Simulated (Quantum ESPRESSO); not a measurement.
# Counting the atoms in a cell of Pb₂Rh

Pb₂Rh (space group I4/mcm, No. 140), a = 6.606 Å and c = 5.757 Å. The picture shows the structure after relaxing cell and atoms with LDA in Quantum ESPRESSO.

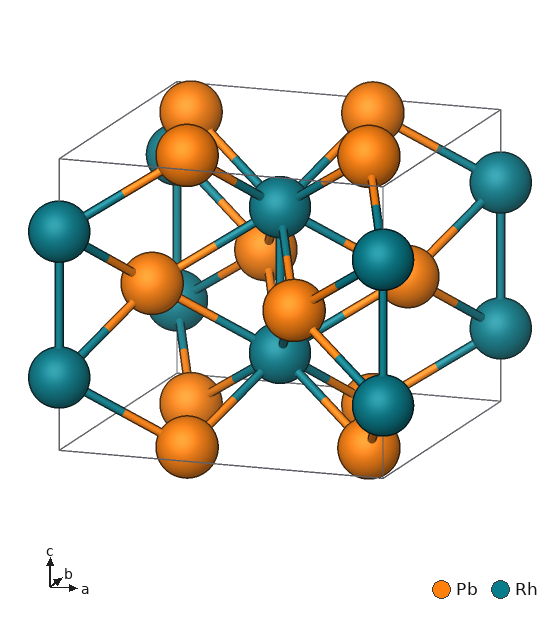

An atom on a face belongs half to this cell, one on an edge a quarter and one at a corner an eighth, since the neighbouring cells share it. That gives:

```
element       place  drawn  share of each  atoms
     Pb   on a face      8            1/2      4
     Pb      inside      4              1      4
     Rh  on an edge      8            1/4      2
     Rh      inside      2              1      2
```

So the cell holds 8 Pb and 4 Rh, which is four formula units of Pb₂Rh.

Its volume is 251.26 Å³ and the atoms in it weigh 2069.22 u, so the density is 2069.22 × 1.6605 / 251.26 = 13.68 g/cm³.

The run (Quantum ESPRESSO's pw.x, cell relaxation, LDA, RhPb2, 6 atoms, k-mesh 6×6×6, cutoff 612.3 eV) took 7.3 min on 4 MPI ranks of Arm Neoverse V1, shared host.

[This study's Quantum ESPRESSO runs used version 7.5.]
